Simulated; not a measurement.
# NaH4: what a guessed cell relaxes into, part 3 of 3

Aim: relax a trial structure of NaH4 and see where it ends.

DFT PBE, scalar-relativistic, plane waves, PAW. Earlier steps stand in the parts before.

## (4) Another rough relaxation

The end of the coarse run is made exact in the group found at a tolerance of 0.06 Å and reduced to its primitive cell.

Contents of input.yaml:

```yaml
crystal:
  lattice:
    - [3.3824735602, -2.5946964518, 0.0]
    - [3.3824735602, 2.5946964518, 0.0]
    - [-3.0475571481, 0.0, 3.5130163246]
  atoms:
    - { symbol: Na, position: [0.0, 0.0, 0.0] }
    - { symbol: H, position: [0.5779469134, 0.5779469134, 0.0754050019] }
    - { symbol: H, position: [0.4220530866, 0.4220530866, 0.9245949981] }
    - { symbol: H, position: [0.5763089708, 0.4236910292, 0.5] }
    - { symbol: H, position: [0.4236910292, 0.5763089708, 0.5] }
basis:
  ecutwfc: 420
kpoints:
  mp_grid: { grid: [6, 6, 6] }
hamiltonian:
  xc: pbe
scf:
  occupations: { method: gaussian, width: 0.1 }
  lower_state_search: "off"
output:
  forces: true
  stress: true
  eigenvalues: true
relax:
  adjacent_minimum: "off"
  f_tol: 0.04
  max_steps: 70
  cell: { stress_tol: 0.4 }
```

The run is started by

```console
$ dft run input.yaml --threads 1 --pin off --max-ram 2048MiB --backend cpu --events-out ev --progress --plain --runs-dir out
```

Log (excerpt; [...] marks lines left out):

```text
[...]
relax step   4: F+E_penalty+E_count = -1549.15937878 eV  Δ(F+E_penalty+E_count) = -1.470e-3 eV  max|allowed force component| = 1.649e-2 eV/Å  Δτ_max = 0.0000 Å  P = +0.034 GPa  Ω = 63.125 Å³  stress off target by 1.22e-1 GPa  SCF on the basis re-selected at this cell (its energy is not [...]
SCF converged after 4 iterations
Free energy (F): -1549.159379 eV
[...]
E sigma→0 (E₀):  -1549.154349 eV
[...]
    - [-3.072144313434209, 1.4325397272046278e-18, 3.499771068372721]
  atoms:
    - { symbol: Na, position: [-8.357063669111242e-21, 8.357063669111594e-21, -1.4380193441958343e-35] }
    - { symbol: H, position: [0.5759118526763017, 0.5759118526763017, 0.07407519571590668] }
    - { symbol: H, position: [0.4240881473236982, 0.4240881473236982, 0.9259248042840934] }
    - { symbol: H, position: [0.5759729086840365, 0.4240270913159634, 0.5] }
    - { symbol: H, position: [0.4240270913159634, 0.5759729086840365, 0.5] }
```

It took 6.4 s on 1 thread of Intel Xeon 6975P-C (Granite Rapids), shared host; peak memory 0.41 GiB.

## (5) Full relaxation

The end of the coarse run is made exact in the group found at a tolerance of 0.06 Å and reduced to its primitive cell.

Contents of input.yaml:

```yaml
crystal:
  lattice:
    - [3.4394967867, -2.6049846577, 0.0]
    - [3.4394967867, 2.6049846577, 0.0]
    - [-3.0458968929, 0.0, 3.5226382629]
  atoms:
    - { symbol: Na, position: [0.0, 0.0, 0.0] }
    - { symbol: H, position: [0.5759118527, 0.5759118527, 0.0740751957] }
    - { symbol: H, position: [0.4240881473, 0.4240881473, 0.9259248043] }
    - { symbol: H, position: [0.5759729087, 0.4240270913, 0.5] }
    - { symbol: H, position: [0.4240270913, 0.5759729087, 0.5] }
basis:
  ecutwfc: 420
kpoints:
  mp_grid: { grid: [10, 10, 10] }
hamiltonian:
  xc: pbe
scf:
  occupations: { method: gaussian, width: 0.1 }
output:
  forces: true
  stress: true
  eigenvalues: true
relax:
  adjacent_minimum: "off"
  f_tol: 0.01
  max_steps: 80
  cell: { stress_tol: 0.05 }
```

The run is started by

```console
$ dft run input.yaml --threads 1 --pin off --max-ram 2048MiB --backend cpu --events-out ev --progress --plain --runs-dir out
```

Log:

```text
Warning: RAYON_NUM_THREADS=1 ignored (pool sized by the plan → 1); use --threads N
[... 9 set-up lines as earlier in the session ...]
Crystal: 5 atoms, lattice volume = 63.125 Å³
Basis set: ecut = 420 eV, 1243 PW (Γ), exchange–correlation on 60×60×64 points (8 copies of the dense FFT grid, shifted against one another)
Bands: 12, of which v1, the nominal top of the filled ones, is band 7 counted from 1 (6 counted from 0)
[... 1 set-up line as earlier in the session ...]
Space group: C2/m (ITA 12), of the structure as read, at distance tolerance 4.0e-5 Å
k-points: 282 of 1000
[... 8 set-up lines as earlier in the session ...]
SCF iter   1: F=—  HF=-1549.202502 eV  |F-HF|=—  |Δ(HF+E_count)|=         —  Δρ=9.19e-3  dr2=1.12e-1  ethr=1.77e-3  ⟨swp⟩=4.8  Hψ=18466  notcnv=0
preconditioner: auto → Kerker (q_TF=auto, 2.097 Å⁻¹)  [metal: Δε(μ)=0.033 eV  Ē_g=11.080 eV  σ=0.100 eV  W_gap=0.18  n_scr=12 (ndim 8)  ℏωp=10.5 eV  f_vac=0.000  D(μ)=0.79/eV (n_scr^D=0)]
SCF iter   2: F=—  HF=-1549.182131 eV  |F-HF|=—  |Δ(HF+E_count)|=   2.04e-2  Δρ=5.83e-3  dr2=5.58e-2  ethr=8.60e-4  ⟨swp⟩=1.0  Hψ=5652  notcnv=0
SCF iter   3: F=—  HF=-1549.169129 eV  |F-HF|=—  |Δ(HF+E_count)|=   1.30e-2  Δρ=2.10e-3  dr2=3.89e-3  ethr=4.29e-4  ⟨swp⟩=2.0  Hψ=4916  notcnv=0  defer=4
SCF iter   4: F=—  HF=-1549.169953 eV  |F-HF|=—  |Δ(HF+E_count)|=   8.24e-4  Δρ=1.06e-3  dr2=4.20e-4  ethr=2.99e-5  ⟨swp⟩=2.1  Hψ=4734  notcnv=0  defer=39
SCF iter   5: F=—  HF=-1549.169830 eV  |F-HF|=—  |Δ(HF+E_count)|=   1.23e-4  Δρ=2.69e-4  dr2=3.46e-5  ethr=3.23e-6  ⟨swp⟩=2.0  Hψ=4177  notcnv=0  defer=39
SCF iter   6: F=—  HF=-1549.169869 eV  |F-HF|=—  |Δ(HF+E_count)|=   3.91e-5  Δρ=7.54e-5  dr2=4.96e-6  ethr=2.66e-7  ⟨swp⟩=3.0  Hψ=4995  notcnv=0  defer=80
SCF iter   7: F=—  HF=-1549.169875 eV  |F-HF|=—  |Δ(HF+E_count)|=   5.77e-6  Δρ=1.78e-5  dr2=2.92e-7  ethr=3.82e-8  ⟨swp⟩=2.0  Hψ=3769  notcnv=0  defer=84
SCF iter   8: F=-1549.169875 eV  HF=-1549.169875 eV  |F-HF|=7.50e-9  |Δ(HF+E_count)|=   2.45e-7  Δρ=3.47e-6  dr2=1.13e-8  ethr=7.69e-10  ⟨swp⟩=8.3  Hψ=15356  notcnv=0
SCF 1 converged in 8 iterations: F = -1549.169875 eV  dr2 = 1.13e-8
relax step   1: F+E_penalty+E_count = -1549.16987488 eV  Δ(F+E_penalty+E_count) = +0.000e0 eV  max|allowed force component| = 1.639e-2 eV/Å  Δτ_max = 0.0000 Å  P = +0.006 GPa  Ω = 63.125 Å³  (8 SCF iters, dr2 threshold 1.00e-7 eV, accepted)
Crystal: 5 atoms, lattice volume = 63.049 Å³
Basis set: ecut = 420 eV, 1235 PW (Γ), exchange–correlation on 60×60×64 points (8 copies of the dense FFT grid, shifted against one another)
[... 2 set-up lines as earlier in the session ...]
iter 1 solved again at ethr=1.49e-7 eV; its pass at ethr=3.10e-3 eV (dr2=1.94e-5 eV) is discarded
SCF iter   1: F=—  HF=-1549.170691 eV  |F-HF|=—  |Δ(HF+E_count)|=         —  Δρ=2.94e-4  dr2=1.94e-5  ethr=1.49e-7  ⟨swp⟩=3.1  Hψ=25037  notcnv=0
preconditioner: auto → Kerker (q_TF=auto, 2.097 Å⁻¹)  [metal: Δε(μ)=0.043 eV  Ē_g=11.322 eV  σ=0.100 eV  W_gap=0.24  n_scr=12 (ndim 8)  ℏωp=10.5 eV  f_vac=0.000  D(μ)=0.74/eV (n_scr^D=0)]
SCF iter   2: F=—  HF=-1549.170704 eV  |F-HF|=—  |Δ(HF+E_count)|=   1.31e-5  Δρ=1.68e-4  dr2=6.96e-6  ethr=1.49e-7  ⟨swp⟩=1.0  Hψ=3384  notcnv=0
SCF iter   3: F=—  HF=-1549.170709 eV  |F-HF|=—  |Δ(HF+E_count)|=   5.37e-6  Δρ=1.37e-5  dr2=1.93e-7  ethr=5.35e-8  ⟨swp⟩=2.0  Hψ=4081  notcnv=0
SCF iter   4: F=-1549.170709 eV  HF=-1549.170709 eV  |F-HF|=1.07e-8  |Δ(HF+E_count)|=   4.75e-8  Δρ=7.29e-6  dr2=3.16e-8  ethr=1.44e-9  ⟨swp⟩=4.6  Hψ=12783  notcnv=0
SCF 2 converged in 4 iterations: F = -1549.170709 eV  dr2 = 3.16e-8
relax step   2: F+E_penalty+E_count = -1549.17070946 eV  Δ(F+E_penalty+E_count) = -8.346e-4 eV  max|allowed force component| = 1.861e-2 eV/Å  Δτ_max = 0.0018 Å  P = +0.027 GPa  Ω = 63.049 Å³  energy of the carried Pulay correction = +6.621e-5 eV  (4 SCF iters, dr2 threshold 1.87e-7 eV, accepted)
Crystal: 5 atoms, lattice volume = 63.329 Å³
iter 1 solved again at ethr=3.93e-7 eV; its pass at ethr=3.10e-3 eV (dr2=5.10e-5 eV) is discarded
SCF iter   1: F=—  HF=-1549.170946 eV  |F-HF|=—  |Δ(HF+E_count)|=         —  Δρ=4.45e-4  dr2=5.37e-5  ethr=3.93e-7  ⟨swp⟩=2.2  Hψ=25262  notcnv=0
preconditioner: auto → Kerker (q_TF=auto, 2.095 Å⁻¹)  [metal: Δε(μ)=0.047 eV  Ē_g=11.301 eV  σ=0.100 eV  W_gap=0.26  n_scr=12 (ndim 8)  ℏωp=10.4 eV  f_vac=0.000  D(μ)=0.69/eV (n_scr^D=0)]
SCF iter   2: F=—  HF=-1549.170966 eV  |F-HF|=—  |Δ(HF+E_count)|=   1.98e-5  Δρ=2.58e-4  dr2=2.17e-5  ethr=3.93e-7  ⟨swp⟩=1.0  Hψ=3384  notcnv=0
SCF iter   3: F=—  HF=-1549.170973 eV  |F-HF|=—  |Δ(HF+E_count)|=   7.42e-6  Δρ=3.14e-5  dr2=7.83e-7  ethr=1.67e-7  ⟨swp⟩=2.0  Hψ=4056  notcnv=0
SCF iter   4: F=-1549.170973 eV  HF=-1549.170973 eV  |F-HF|=9.30e-9  |Δ(HF+E_count)|=   2.51e-7  Δρ=5.80e-6  dr2=2.18e-8  ethr=2.92e-10  ⟨swp⟩=3.0  Hψ=11967  notcnv=0
SCF 3 converged in 4 iterations: F = -1549.170973 eV  dr2 = 2.18e-8
relax step   3: F+E_penalty+E_count = -1549.17097349 eV  Δ(F+E_penalty+E_count) = -2.640e-4 eV  max|allowed force component| = 1.278e-2 eV/Å  Δτ_max = 0.0037 Å  P = +0.048 GPa  Ω = 63.329 Å³  energy of the carried Pulay correction = -1.776e-4 eV  (4 SCF iters, dr2 threshold 3.80e-8 eV, accepted)
Crystal: 5 atoms, lattice volume = 63.783 Å³
Basis set: ecut = 420 eV, 1263 PW (Γ), exchange–correlation on 60×60×64 points (8 copies of the dense FFT grid, shifted against one another)
iter 1 solved again at ethr=6.01e-7 eV; its pass at ethr=3.10e-3 eV (dr2=7.82e-5 eV) is discarded
SCF iter   1: F=—  HF=-1549.170798 eV  |F-HF|=—  |Δ(HF+E_count)|=         —  Δρ=3.85e-4  dr2=7.28e-5  ethr=6.01e-7  ⟨swp⟩=2.0  Hψ=23785  notcnv=0
preconditioner: auto → Kerker (q_TF=auto, 2.093 Å⁻¹)  [metal: Δε(μ)=0.036 eV  Ē_g=11.274 eV  σ=0.100 eV  W_gap=0.20  n_scr=12 (ndim 8)  ℏωp=10.4 eV  f_vac=0.000  D(μ)=0.66/eV (n_scr^D=0)]
SCF iter   2: F=—  HF=-1549.170799 eV  |F-HF|=—  |Δ(HF+E_count)|=   1.45e-6  Δρ=2.25e-4  dr2=2.94e-5  ethr=5.60e-7  ⟨swp⟩=1.0  Hψ=3384  notcnv=0
SCF iter   3: F=—  HF=-1549.170797 eV  |F-HF|=—  |Δ(HF+E_count)|=   2.56e-6  Δρ=3.76e-5  dr2=1.11e-6  ethr=2.26e-7  ⟨swp⟩=2.0  Hψ=3999  notcnv=0
SCF iter   4: F=—  HF=-1549.170797 eV  |F-HF|=—  |Δ(HF+E_count)|=   4.85e-7  Δρ=2.20e-5  dr2=1.62e-7  ethr=8.56e-9  ⟨swp⟩=2.0  Hψ=5095  notcnv=0
SCF iter   5: F=-1549.170797 eV  HF=-1549.170797 eV  |F-HF|=1.37e-8  |Δ(HF+E_count)|=   6.06e-8  Δρ=6.17e-6  dr2=1.60e-8  ethr=2.47e-10  ⟨swp⟩=4.5  Hψ=12275  notcnv=0
SCF 4 converged in 5 iterations: F = -1549.170797 eV  dr2 = 1.60e-8
relax step   4: F+E_penalty+E_count = -1549.17079738 eV  Δ(F+E_penalty+E_count) = +1.761e-4 eV  max|allowed force component| = 4.976e-3 eV/Å  Δτ_max = 0.0028 Å  P = +0.036 GPa  Ω = 63.783 Å³  energy of the carried Pulay correction = -5.707e-4 eV  (5 SCF iters, dr2 threshold 3.21e-8 eV, accepted)
Crystal: 5 atoms, lattice volume = 64.196 Å³
Basis set: ecut = 420 eV, 1271 PW (Γ), exchange–correlation on 60×60×64 points (8 copies of the dense FFT grid, shifted against one another)
iter 1 solved again at ethr=5.07e-7 eV; its pass at ethr=3.10e-3 eV (dr2=6.59e-5 eV) is discarded
SCF iter   1: F=—  HF=-1549.170532 eV  |F-HF|=—  |Δ(HF+E_count)|=         —  Δρ=3.15e-4  dr2=6.26e-5  ethr=5.07e-7  ⟨swp⟩=2.0  Hψ=23746  notcnv=0
preconditioner: auto → Kerker (q_TF=auto, 2.091 Å⁻¹)  [metal: Δε(μ)=0.000 eV  Ē_g=11.247 eV  σ=0.100 eV  W_gap=0.00  n_scr=12 (ndim 8)  ℏωp=10.4 eV  f_vac=0.000  D(μ)=0.65/eV (n_scr^D=0)]
SCF iter   2: F=—  HF=-1549.170527 eV  |F-HF|=—  |Δ(HF+E_count)|=   5.06e-6  Δρ=1.81e-4  dr2=2.42e-5  ethr=4.82e-7  ⟨swp⟩=1.0  Hψ=3384  notcnv=0
SCF iter   3: F=—  HF=-1549.170521 eV  |F-HF|=—  |Δ(HF+E_count)|=   5.32e-6  Δρ=3.25e-5  dr2=8.45e-7  ethr=1.86e-7  ⟨swp⟩=2.0  Hψ=4025  notcnv=0
SCF iter   4: F=—  HF=-1549.170521 eV  |F-HF|=—  |Δ(HF+E_count)|=   2.72e-8  Δρ=1.23e-5  dr2=4.85e-8  ethr=6.50e-9  ⟨swp⟩=3.0  Hψ=5050  notcnv=0
SCF iter   5: F=-1549.170521 eV  HF=-1549.170521 eV  |F-HF|=9.13e-9  |Δ(HF+E_count)|=   3.31e-9  Δρ=3.71e-6  dr2=9.80e-9  ethr=1.54e-10  ⟨swp⟩=4.0  Hψ=9973  notcnv=0
SCF 5 converged in 5 iterations: F = -1549.170521 eV  dr2 = 9.80e-9
relax step   5: F+E_penalty+E_count = -1549.17052145 eV  Δ(F+E_penalty+E_count) = +2.759e-4 eV  max|allowed force component| = 2.002e-3 eV/Å  Δτ_max = 0.0015 Å  P = +0.003 GPa  Ω = 64.196 Å³  energy of the carried Pulay correction = -9.257e-4 eV  (5 SCF iters, dr2 threshold 2.00e-8 eV, accepted)
Initial wavefunctions: pseudopotential atomic-orbital guess (no wavefunctions were taken with the density)
iter 1 solved again at ethr=6.89e-8 eV; its pass at ethr=3.10e-3 eV (dr2=8.96e-6 eV) is discarded
SCF iter   1: F=—  HF=-1549.169685 eV  |F-HF|=—  |Δ(HF+E_count)|=         —  Δρ=3.39e-4  dr2=2.03e-6  ethr=6.89e-8  ⟨swp⟩=3.0  Hψ=26727  notcnv=0
preconditioner: auto → Kerker (q_TF=auto, 2.091 Å⁻¹)  [metal: Δε(μ)=0.021 eV  Ē_g=11.250 eV  σ=0.100 eV  W_gap=0.12  n_scr=12 (ndim 8)  ℏωp=10.4 eV  f_vac=0.000  D(μ)=0.65/eV (n_scr^D=0)]
SCF iter   2: F=—  HF=-1549.171193 eV  |F-HF|=—  |Δ(HF+E_count)|=   1.51e-3  Δρ=1.72e-4  dr2=5.02e-7  ethr=1.56e-8  ⟨swp⟩=3.0  Hψ=5300  notcnv=0
SCF iter   3: F=—  HF=-1549.171684 eV  |F-HF|=—  |Δ(HF+E_count)|=   4.91e-4  Δρ=4.61e-6  dr2=2.19e-9  ethr=3.86e-9  ⟨swp⟩=2.0  Hψ=4958  notcnv=0
SCF iter   4: F=—  HF=-1549.171684 eV  |F-HF|=—  |Δ(HF+E_count)|=   2.05e-7  Δρ=9.33e-7  dr2=4.93e-10  ethr=1.69e-11  ⟨swp⟩=2.3  Hψ=5115  notcnv=0
SCF iter   5: F=—  HF=-1549.171684 eV  |F-HF|=—  |Δ(HF+E_count)|=   3.55e-9  Δρ=2.83e-7  dr2=8.05e-11  ethr=3.79e-12  ⟨swp⟩=2.0  Hψ=4118  notcnv=0
SCF iter   6: F=-1549.171684 eV  HF=-1549.171684 eV  |F-HF|=1.91e-11  |Δ(HF+E_count)|=  3.75e-11  Δρ=1.33e-7  dr2=1.63e-11  ethr=1.00e-12  ⟨swp⟩=3.9  Hψ=8944  notcnv=0
SCF 6 converged in 6 iterations: F = -1549.171684 eV  dr2 = 1.63e-11
relax step   6: F+E_penalty+E_count = -1549.17168419 eV  Δ(F+E_penalty+E_count) = -1.163e-3 eV  max|allowed force component| = 2.094e-3 eV/Å  Δτ_max = 0.0000 Å  P = +0.017 GPa  Ω = 64.196 Å³  stress off target by 3.21e-2 GPa  SCF on the basis re-selected at this cell (its energy is not comparable with the rows above)  (6 SCF iters)
basis re-selected at this cell: Δ(F+E_penalty+E_count) = -1.163e-3 eV, ΔP = +0.014 GPa vs the last step (what re-selecting the basis moved, of the pressure what is left beyond the Pulay correction that the steps carried, after the strain that the cell walked since its last selection, with what the two solves' SCF thresholds leave and, on support functions, any second-order correction that the steps lacked; it is no measure of the basis error at this ecutwfc). This SCF's stress stands 3.21e-2 GPa from its target on what of the cell is left free (relax.cell.stress_tol is 5.00e-2 GPa) and its largest allowed force component is 2.09e-3 eV/Å (relax.f_tol is 1.00e-2 eV/Å): within both
SCF converged after 6 iterations
Free energy (F): -1549.171684 eV
Harris-Foulkes:  -1549.171684 eV  (|F-HF|=1.91e-11)
Internal energy: -1549.168423 eV  (E = F + TS)
E sigma→0 (E₀):  -1549.170054 eV
Entropy (-TS):   -0.003261 eV (-0.652 meV/atom)
Fermi energy:    1.463371 eV
--- Per-component energies (eV) ---
  E_band       = -275.950157
  E_kinetic    = 173.973606
  E_local      = -1561.407836  (includes V_loc(G=0)·N_el)
  E_nonlocal   = 121.357890
  E_hartree    = 563.816176
  E_xc         = -73.732817
  E_vxc        = -94.846552  (∫ρ·V_xc dr)
  E_paw        = -265.327641  (= ΣΔE_a)
  E_vpaw       = -42.655064  (= ΣTr[D̂ρ^β])
  E_aug_tail   = -0.004538  (compensation charges beyond the density's cutoff)
  E_ewald      = -507.843263
  E_smearing   = -0.003261  (= −TS)
  E_closure    = -0.000000  (closes the sum)
  Σ components = -1549.171684   (vs F -1549.171684, Δ=0.00e0)
--- Forces (eV/Å), atoms counted from 1 ---
  atom   1  Na    -0.00000000     0.00000000    -0.00000000
  atom   2  H     -0.00168120    -0.00000000    -0.00209376
  atom   3  H      0.00168120     0.00000000     0.00209376
  atom   4  H      0.00000000     0.00028862    -0.00000000
  atom   5  H     -0.00000000    -0.00028862     0.00000000
  max |Σ_I F_I| component: 2.17e-19 eV/Å
--- Stress (GPa, compression-positive) ---
        0.032096      -0.000000      -0.001312
       -0.000000       0.020988       0.000000
       -0.001312       0.000000      -0.000670
  P = ⅓ Tr σ = 0.0175 GPa (0.175 kbar)
--- Band table (eV; the first three rows and the last of 282) ---
  k-point 0: bands = ["-52.2918", "-24.2125", "-24.2125", "-24.1935", "-8.4029", "-5.1396", "2.7797", "5.5464", "5.5473", "7.8682", "7.9369", "8.3234"]
  k-point 1: bands = ["-52.2918", "-24.2127", "-24.2126", "-24.1938", "-8.3311", "-5.2313", "2.6551", "5.2815", "5.7222", "7.4328", "7.4930", "8.1410"]
  k-point 2: bands = ["-52.2918", "-24.2134", "-24.2130", "-24.1945", "-8.1214", "-5.4928", "2.4302", "4.8023", "5.4425", "6.6825", "7.2576", "8.4447"]
  k-point 281: bands = ["-52.2917", "-24.2154", "-24.2142", "-24.1961", "-6.8721", "-6.8607", "2.3847", "3.3887", "4.0283", "5.5114", "9.2865", "9.4951"]
--- Relaxed structure (5 steps of the walk, 5 accepted, 1 SCFs on fresh bases) ---
  F+E_penalty+E_count = -1549.17168419 eV   max|allowed force component| = 2.094e-3 eV/Å   (the final SCF, on the basis selected at the relaxed cell)
  cell:  # Å, volume = 64.1955 Å³
    - [3.4961569682581937, -2.636503453523539, 0.03140493749789007]
    - [3.4961569682581937, 2.636503453523539, 0.03140493749789007]
    - [-3.0639090732645125, 8.949254200174835e-18, 3.4546924958868668]
  atoms:
    - { symbol: Na, position: [-3.431570155301465e-21, -2.0079686208971757e-20, -1.2311251869420601e-20] }
    - { symbol: H, position: [0.5747683311306215, 0.5747683311306215, 0.07461111252516994] }
    - { symbol: H, position: [0.4252316688693784, 0.4252316688693784, 0.9253888874748302] }
    - { symbol: H, position: [0.5747584856600308, 0.42524151433996893, 0.49999999999999994] }
    - { symbol: H, position: [0.42524151433996893, 0.5747584856600308, 0.49999999999999994] }
```

Wall time 34 s (1 thread of Intel Xeon 6975P-C (Granite Rapids), shared host); peak memory 0.54 GiB.

Step by step:

```
step  energy from step 1 (eV/cell)  largest force component (eV/Å)  pressure (GPa)  volume (Å³)
   1                        0.0000                          0.0164            0.01        63.12
   2                       -0.0008                          0.0186            0.03        63.05
   3                       -0.0011                          0.0128            0.05        63.33
   4                       -0.0009                          0.0050            0.04        63.78
   5                       -0.0006                          0.0020            0.00        64.20
   6                       -0.0018                          0.0021            0.02        64.20
```

Step 1 is the start. Step 6 repeats the geometry before it on a plane-wave basis chosen anew for that cell, so its energy need not be comparable with the rows above.

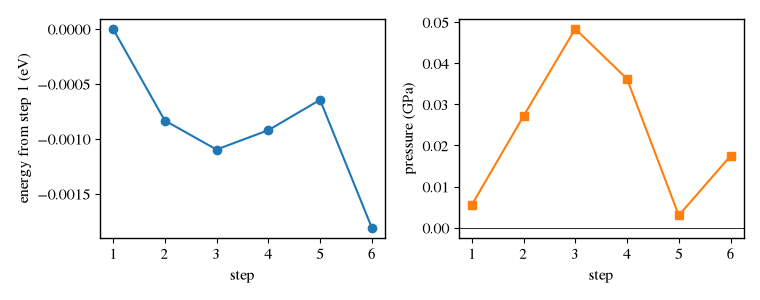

Energy and pressure along the relaxation.

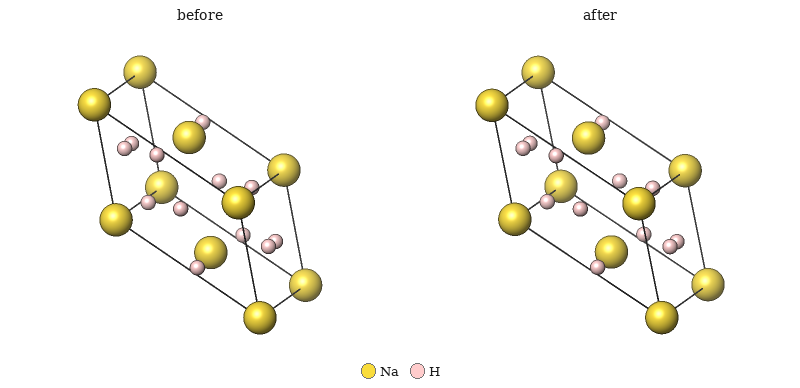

Before and after, at one scale. The change is too small to see at this scale.

Lengths and angles in the start's conventional setting:

|  | before | after | change |
| --- | --- | --- | --- |
| a (Å) | 6.879 | 6.993 | +1.7 % |
| b (Å) | 5.210 | 5.273 | +1.2 % |
| c (Å) | 4.657 | 4.618 | -0.8 % |
| β (°) | 130.85 | 131.05 | +0.2 % |
| volume (Å³/atom) | 12.62 | 12.84 | +1.7 % |
| shortest distance (Å) | 0.790 | 0.788 | -0.2 % |
| space group (0.01 Å) | C2/m | C2/m | same |

Forces and stress were held to the start's 4 operations: a distortion of lower symmetry was not tested.

## (6) Changing settings: mp_grid.grid [15, 15, 15]

Contents of input.yaml:

```yaml
crystal:
  lattice:
    - [3.4961569683, -2.6365034535, 0.0314049375]
    - [3.4961569683, 2.6365034535, 0.0314049375]
    - [-3.0639090733, 0.0, 3.4546924959]
  atoms:
    - { symbol: Na, position: [0.0, 0.0, 0.0] }
    - { symbol: H, position: [0.5747683311, 0.5747683311, 0.0746111125] }
    - { symbol: H, position: [0.4252316689, 0.4252316689, 0.9253888875] }
    - { symbol: H, position: [0.5747584857, 0.4252415143, 0.5] }
    - { symbol: H, position: [0.4252415143, 0.5747584857, 0.5] }
basis:
  ecutwfc: 420
kpoints:
  mp_grid: { grid: [15, 15, 15] }
hamiltonian:
  xc: pbe
scf:
  occupations: { method: gaussian, width: 0.1 }
output:
  forces: true
  eigenvalues: true
  stress: true
```

The run is started by

```console
$ dft run input.yaml --threads 1 --pin off --max-ram 2048MiB --backend cpu --events-out ev --progress --plain --runs-dir out
```

Log (excerpt; [...] marks lines left out):

```text
Warning: RAYON_NUM_THREADS=1 ignored (pool sized by the plan → 1); use --threads N
[...]
[... 4 set-up lines as earlier in the session ...]
[...]
Crystal: 5 atoms, lattice volume = 64.196 Å³
[...]
  atom   4  H      0.00000000    -0.00301627     0.00000000
  atom   5  H     -0.00000000     0.00301627    -0.00000000
[...]
--- Stress (GPa, compression-positive) ---
        0.042448      -0.000000      -0.046426
       -0.000000      -0.005005      -0.000000
       -0.046426      -0.000000       0.028717
  P = ⅓ Tr σ = 0.0221 GPa (0.221 kbar)
--- Band table (eV; the first three rows and the last of 904) ---
  k-point 0: bands = ["-52.2960", "-24.2167", "-24.2167", "-24.1970", "-8.4025", "-5.1391", "2.7798", "5.5468", "5.5477", "7.8685", "7.9381", "8.3239"]
[...]
```

Wall time 19 s (1 thread of Intel Xeon 6975P-C (Granite Rapids), shared host); peak memory 0.87 GiB.

```
    run     ending  energy change  pressure (GPa)  gap (eV)  force (eV/Å)  cycles  time
 step 5  converged              0             0.0      0.00          0.00       -  34 s
variant  converged  +0.8 meV/atom             0.0      0.00          0.00       8  19 s
```

Changing the k-point mesh moves the energy by +0.8 meV/atom. The energy is not variational in the mesh, so the sign tells nothing.

## (7) Summary of results

The summary covers parts 1 to 3. Changes of volume or cell count from the first structure of part 1.

| quantity | value |
| --- | --- |
| symmetry at the end (tolerance 0.05 Å) | space group I4/mmm (No. 139) |
| conventional cell | a = 5.273 Å, b = 5.273 Å, c = 4.618 Å, α = 90.00°, β = 90.00°, γ = 90.00° |
| volume | 12.84 Å³/atom |
| energy over the elements (uncorrected; H, N, O, F and Cl as molecules) | +0.15 eV/atom |
| gap on the mesh | none (metal) |

The symmetry goes from space group C2/m (No. 12) to space group I4/mmm (No. 139) (read at 0.05 Å; 0.001 Å gives C2/m (No. 12)), and the volume per atom grows by 24.6 % from the first guess. The formation energy is positive, so the separate elements lie lower. No finished test with a distortion of lower symmetry is shown, so the end may be a saddle point.
